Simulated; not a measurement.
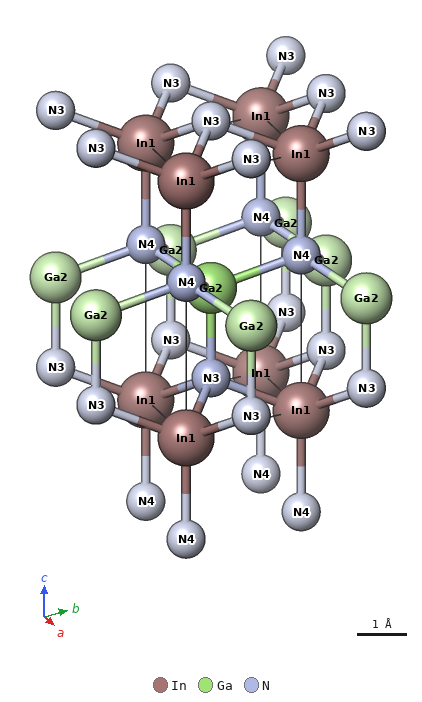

The input geometry (ball-and-stick view of the cell of the calculation, seen slightly off an axis; neighbours outside the cell are drawn fainter; atoms are numbered from 1 in the order of the input).

## Geometry relaxation, with input and output: InGaN2 (part 1 of 2)

InGaN2 (P3m1, 4 atoms in the cell), computed with DFT LDA, scalar-relativistic, plane waves, PAW, no spin polarisation.

The structure derives from a Materials Project entry. Figures and captions count atoms from 1; the log counts them from 0 in places.

## The program's output
```
Engine: dft, aarch64-unknown-linux-gnu
Pseudopotentials: kind: paw
Pseudopotential: In, paw, valence charge 13, recommended cutoff 420 eV (normal), In.paw
Pseudopotential: Ga, paw, valence charge 13, recommended cutoff 420 eV (normal), Ga.paw
Pseudopotential: N, paw, valence charge 5, recommended cutoff 420 eV (normal), N.paw
Functional definition: SPW92
  exchange = slater_x
  correlation = pw_c
Crystal: 4 atoms, lattice volume = 52.011 Å³
Basis set: ecut = 520 eV, 1389 PW (Γ)
Bands: 22, of which v1, the nominal top of the filled ones, is band 18 counted from 1 (17 counted from 0)
Symmetry: 6 space group operations
Space group: P3m1 (ITA 156), of the structure as read, at distance tolerance 3.7e-5 Å
k-points: 131 of 1152 (time reversal used)
Non-local potential: In, projectors of the file, l = 0: 2, l = 1: 2, l = 2: 2, l = 3: 2
Non-local potential: Ga, projectors of the file, l = 0: 2, l = 1: 2, l = 2: 3, l = 3: 1
Non-local potential: N, projectors of the file, l = 0: 2, l = 1: 2, l = 2: 1
PAW form: soft (Blöchl's): semilocal exchange-correlation on the pseudo side does not see the compensation charge
PAW frozen core: In, regenerated for the run's functional, and the local potential with it (the file was generated under x = pbe(κ = 0.804, μ = 0.2195149727645171), c = pbe(β = 0.06672455060314922))
PAW frozen core: Ga, regenerated for the run's functional, and the local potential with it (the file was generated under x = pbe(κ = 0.804, μ = 0.2195149727645171), c = pbe(β = 0.06672455060314922))
PAW frozen core: N, regenerated for the run's functional, and the local potential with it (the file was generated under x = pbe(κ = 0.804, μ = 0.2195149727645171), c = pbe(β = 0.06672455060314922))
PAW one-centre angular grid: In, 590 points (default); XC on 64 Gauss nodes
PAW one-centre angular grid: Ga, 590 points (default); XC on 64 Gauss nodes
PAW one-centre angular grid: N, 110 points (default); XC on 64 Gauss nodes
Initial density: superposition of atomic densities (neutral atoms: chi_scale 0, normalization atom), corrected by the library's trained network
Initial wavefunctions: pseudopotential atomic-orbital guess
Functional: x = slater, c = lda
SCF iter   1: F=—  HF=-9912.882162 eV  |F-HF|=—  |Δ(HF+E_count)|=         —  Δρ=1.51e-2  dr2=1.19e-1  ethr=1.77e-3  ⟨swp⟩=5.9  Hψ=13044  notcnv=0
preconditioner: auto → Resta (q_TF=auto, 2.566 Å⁻¹)  ε∞=4.9  [insulator: Δε(μ)=0.347 eV  Ē_g=15.612 eV  σ=0.020 eV  W_gap=1.00  n_scr=22 (ndim 8)  ℏωp=30.9 eV  f_vac=0.008  D(μ)=0.00/eV (n_scr^D=0)  ε∞_Penn≈4.9]
SCF iter   2: F=—  HF=-9912.849733 eV  |F-HF|=—  |Δ(HF+E_count)|=   3.24e-2  Δρ=4.31e-3  dr2=5.23e-3  ethr=3.31e-4  ⟨swp⟩=2.4  Hψ=5654  notcnv=0
SCF iter   3: F=—  HF=-9912.848004 eV  |F-HF|=—  |Δ(HF+E_count)|=   1.73e-3  Δρ=1.74e-3  dr2=9.94e-4  ethr=1.45e-5  ⟨swp⟩=2.1  Hψ=4851  notcnv=0
SCF iter   4: F=—  HF=-9912.847674 eV  |F-HF|=—  |Δ(HF+E_count)|=   3.31e-4  Δρ=4.44e-4  dr2=9.48e-5  ethr=2.76e-6  ⟨swp⟩=2.3  Hψ=5224  notcnv=0
SCF iter   5: F=—  HF=-9912.847656 eV  |F-HF|=—  |Δ(HF+E_count)|=   1.75e-5  Δρ=1.86e-4  dr2=1.71e-5  ethr=2.63e-7  ⟨swp⟩=2.4  Hψ=4292  notcnv=0
SCF iter   6: F=—  HF=-9912.847653 eV  |F-HF|=—  |Δ(HF+E_count)|=   2.92e-6  Δρ=5.28e-5  dr2=1.45e-6  ethr=4.76e-8  ⟨swp⟩=2.4  Hψ=5018  notcnv=0
SCF iter   7: F=—  HF=-9912.847654 eV  |F-HF|=—  |Δ(HF+E_count)|=   2.22e-7  Δρ=2.02e-5  dr2=1.80e-7  ethr=4.03e-9  ⟨swp⟩=2.6  Hψ=5250  notcnv=0
SCF iter   8: F=-9912.847654 eV  HF=-9912.847654 eV  |F-HF|=4.72e-9  |Δ(HF+E_count)|=   1.41e-7  Δρ=5.88e-6  dr2=2.07e-8  ethr=2.78e-10  ⟨swp⟩=5.8  Hψ=12958  notcnv=0
SCF 1 converged in 8 iterations: F = -9912.847654 eV  dr2 = 2.07e-8
  greatest PAW one-centre occupation: 0.995 electrons in one spin orbital (limit 2), on the Ga atom at site 1 (counted from 0), in its partial waves of l = 2
relax step   1: F+E_penalty+E_count = -9912.84765357 eV  Δ(F+E_penalty+E_count) = +0.000e0 eV  max|allowed force component| = 2.804e-2 eV/Å  Δτ_max = 0.0000 Å  P = +0.164 GPa  Ω = 52.011 Å³  (8 SCF iters, dr2 threshold 1.00e-7 eV, accepted)
Crystal: 4 atoms, lattice volume = 52.056 Å³
Initial density: handed on by an earlier stage of this run
Initial wavefunctions: those handed on with the density
iter 1 solved again at ethr=6.83e-8 eV; its pass at ethr=3.10e-3 eV (dr2=2.46e-5 eV) is discarded
SCF iter   1: F=—  HF=-9912.847710 eV  |F-HF|=—  |Δ(HF+E_count)|=         —  Δρ=2.29e-4  dr2=2.50e-5  ethr=6.83e-8  ⟨swp⟩=2.0  Hψ=15878  notcnv=0
preconditioner: auto → Resta (q_TF=auto, 2.566 Å⁻¹)  ε∞=4.9  [insulator: Δε(μ)=0.461 eV  Ē_g=15.649 eV  σ=0.020 eV  W_gap=1.00  n_scr=22 (ndim 8)  ℏωp=30.9 eV  f_vac=0.007  D(μ)=0.00/eV (n_scr^D=0)  ε∞_Penn≈4.9]
SCF iter   2: F=—  HF=-9912.847703 eV  |F-HF|=—  |Δ(HF+E_count)|=   6.60e-6  Δρ=7.78e-5  dr2=1.98e-6  ethr=6.83e-8  ⟨swp⟩=2.0  Hψ=3655  notcnv=0
SCF iter   3: F=—  HF=-9912.847703 eV  |F-HF|=—  |Δ(HF+E_count)|=   5.15e-7  Δρ=3.65e-5  dr2=6.09e-7  ethr=5.50e-9  ⟨swp⟩=2.0  Hψ=5185  notcnv=0
SCF iter   4: F=-9912.847703 eV  HF=-9912.847703 eV  |F-HF|=2.80e-8  |Δ(HF+E_count)|=   1.49e-7  Δρ=8.03e-6  dr2=3.52e-8  ethr=2.48e-10  ⟨swp⟩=3.0  Hψ=11830  notcnv=0
SCF 2 converged in 4 iterations: F = -9912.847703 eV  dr2 = 3.52e-8
relax step   2: F+E_penalty+E_count = -9912.84770278 eV  Δ(F+E_penalty+E_count) = -4.922e-5 eV  max|allowed force component| = 1.086e-2 eV/Å  Δτ_max = 0.0011 Å  P = +0.009 GPa  Ω = 52.056 Å³  energy of the carried Pulay correction = -3.289e-6 eV  (4 SCF iters, dr2 threshold 8.94e-8 eV, accepted)
Crystal: 4 atoms, lattice volume = 52.061 Å³
iter 1 solved again at ethr=1.04e-9 eV; its pass at ethr=3.10e-3 eV (dr2=3.76e-7 eV) is discarded
SCF iter   1: F=—  HF=-9912.847708 eV  |F-HF|=—  |Δ(HF+E_count)|=         —  Δρ=3.01e-5  dr2=4.32e-7  ethr=1.04e-9  ⟨swp⟩=2.0  Hψ=15878  notcnv=0
preconditioner: auto → Resta (q_TF=auto, 2.566 Å⁻¹)  ε∞=4.9  [insulator: Δε(μ)=0.462 eV  Ē_g=15.648 eV  σ=0.020 eV  W_gap=1.00  n_scr=22 (ndim 8)  ℏωp=30.9 eV  f_vac=0.007  D(μ)=0.00/eV (n_scr^D=0)  ε∞_Penn≈4.9]
SCF iter   2: F=—  HF=-9912.847708 eV  |F-HF|=—  |Δ(HF+E_count)|=   1.35e-7  Δρ=1.24e-5  dr2=7.12e-8  ethr=1.04e-9  ⟨swp⟩=3.0  Hψ=5240  notcnv=0
SCF iter   3: F=—  HF=-9912.847708 eV  |F-HF|=—  |Δ(HF+E_count)|=   1.81e-8  Δρ=5.02e-6  dr2=1.43e-8  ethr=1.98e-10  ⟨swp⟩=2.7  Hψ=5195  notcnv=0
SCF iter   4: F=-9912.847708 eV  HF=-9912.847708 eV  |F-HF|=8.00e-10  |Δ(HF+E_count)|=   2.42e-9  Δρ=1.56e-6  dr2=1.37e-9  ethr=2.67e-11  ⟨swp⟩=4.5  Hψ=10320  notcnv=0
SCF 3 converged in 4 iterations: F = -9912.847708 eV  dr2 = 1.37e-9
relax step   3: F+E_penalty+E_count = -9912.84770750 eV  Δ(F+E_penalty+E_count) = -4.719e-6 eV  max|allowed force component| = 5.207e-3 eV/Å  Δτ_max = 0.0002 Å  P = -0.009 GPa  Ω = 52.061 Å³  energy of the carried Pulay correction = -3.663e-6 eV  (4 SCF iters, dr2 threshold 9.63e-9 eV, accepted)
Crystal: 4 atoms, lattice volume = 52.059 Å³
iter 1 solved again at ethr=7.46e-10 eV; its pass at ethr=3.10e-3 eV (dr2=2.69e-7 eV) is discarded
SCF iter   1: F=—  HF=-9912.847709 eV  |F-HF|=—  |Δ(HF+E_count)|=         —  Δρ=2.92e-5  dr2=2.89e-7  ethr=7.46e-10  ⟨swp⟩=2.2  Hψ=14557  notcnv=0
preconditioner: auto → Resta (q_TF=auto, 2.566 Å⁻¹)  ε∞=4.9  [insulator: Δε(μ)=0.463 eV  Ē_g=15.649 eV  σ=0.020 eV  W_gap=1.00  n_scr=22 (ndim 8)  ℏωp=30.9 eV  f_vac=0.007  D(μ)=0.00/eV (n_scr^D=0)  ε∞_Penn≈4.9]
SCF iter   2: F=—  HF=-9912.847709 eV  |F-HF|=—  |Δ(HF+E_count)|=   8.69e-8  Δρ=1.36e-5  dr2=5.93e-8  ethr=7.46e-10  ⟨swp⟩=2.8  Hψ=4939  notcnv=0
SCF iter   3: F=—  HF=-9912.847709 eV  |F-HF|=—  |Δ(HF+E_count)|=   1.75e-8  Δρ=4.09e-6  dr2=8.69e-9  ethr=1.65e-10  ⟨swp⟩=2.0  Hψ=4967  notcnv=0
SCF iter   4: F=-9912.847709 eV  HF=-9912.847709 eV  |F-HF|=1.00e-9  |Δ(HF+E_count)|=   1.77e-9  Δρ=1.26e-6  dr2=1.41e-9  ethr=4.71e-12  ⟨swp⟩=5.0  Hψ=11085  notcnv=0
SCF 4 converged in 4 iterations: F = -9912.847709 eV  dr2 = 1.41e-9
relax step   4: F+E_penalty+E_count = -9912.84770903 eV  Δ(F+E_penalty+E_count) = -1.528e-6 eV  max|allowed force component| = 6.717e-4 eV/Å  Δτ_max = 0.0002 Å  P = -0.002 GPa  Ω = 52.059 Å³  energy of the carried Pulay correction = -3.508e-6 eV  (4 SCF iters, dr2 threshold 1.69e-9 eV, accepted)
Initial wavefunctions: pseudopotential atomic-orbital guess (no wavefunctions were taken with the density)
iter 1 solved again at ethr=2.69e-8 eV; its pass at ethr=3.10e-3 eV (dr2=9.69e-6 eV) is discarded
SCF iter   1: F=—  HF=-9912.847713 eV  |F-HF|=—  |Δ(HF+E_count)|=         —  Δρ=9.20e-6  dr2=2.10e-9  ethr=2.69e-8  ⟨swp⟩=3.9  Hψ=21813  notcnv=0
SCF iter   2: F=—  HF=-9912.847713 eV  |F-HF|=—  |Δ(HF+E_count)|=   8.69e-8  Δρ=4.67e-6  dr2=7.53e-10  ethr=5.83e-12  ⟨swp⟩=3.0  Hψ=5941  notcnv=0
SCF iter   3: F=—  HF=-9912.847713 eV  |F-HF|=—  |Δ(HF+E_count)|=   7.98e-9  Δρ=1.68e-6  dr2=2.11e-10  ethr=2.09e-12  ⟨swp⟩=2.1  Hψ=4747  notcnv=0
SCF iter   4: F=-9912.847713 eV  HF=-9912.847713 eV  |F-HF|=2.18e-11  |Δ(HF+E_count)|=   1.08e-9  Δρ=2.77e-7  dr2=1.29e-11  ethr=1.00e-12  ⟨swp⟩=3.0  Hψ=13026  notcnv=0
SCF 5 converged in 4 iterations: F = -9912.847713 eV  dr2 = 1.29e-11
relax step   5: F+E_penalty+E_count = -9912.84771302 eV  Δ(F+E_penalty+E_count) = -3.986e-6 eV  max|allowed force component| = 6.718e-4 eV/Å  Δτ_max = 0.0000 Å  P = -0.002 GPa  Ω = 52.059 Å³  stress off target by 1.69e-3 GPa  SCF on the basis re-selected at this cell (its energy is not comparable with the rows above)  (4 SCF iters)
```

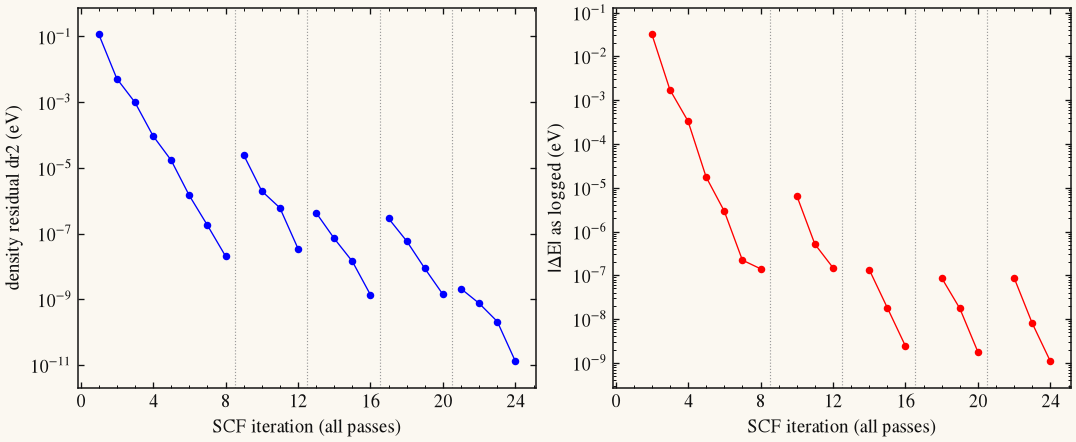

Convergence of the self-consistent field: density residual dr2 and size of the energy change against the SCF iteration. The dotted lines part the SCF passes of the relaxation: geometry steps, rejected trials and re-solves on a re-selected basis. The 5 passes take 4 to 8 iterations each, 24 in all.

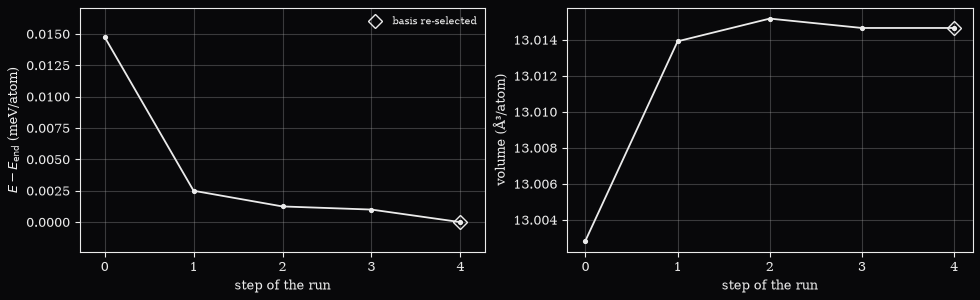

Progress of the relaxation, step by step (the first geometry is step 0 here and step 1 in the log). No atom moves by more than 0.005 Å relative to the cell. Cell: a = b stay at 3.320 Å, c 5.450 → 5.454 Å (+0.1 %). Volume +0.1 %. The space group stays P3m1 (No. 156). Over 3 geometry steps the energy falls by next to nothing (0.0 meV per atom). Largest force component: 0.028 eV/Å at the start, 0.00067 eV/Å at the end. The pressure goes from 0.16 to 0.00 GPa. A last SCF at the same geometry on a re-selected plane-wave basis shifts the energy by next to nothing (0.0 meV per atom). (Atoms are counted from 1 in the order of the input.)

Timing: the LDA cell relaxation behind this (4 atoms in its input) took 3.2 min of wall time on one thread of Arm Neoverse N1, with a peak memory of 0.51 GiB. Launch command: `dft run input.yaml --threads 1 --pin off --max-ram 2048MiB --backend cpu --events-out ev --progress --plain --runs-dir out`. The host was shared, so the time is rough. The program was a development build.
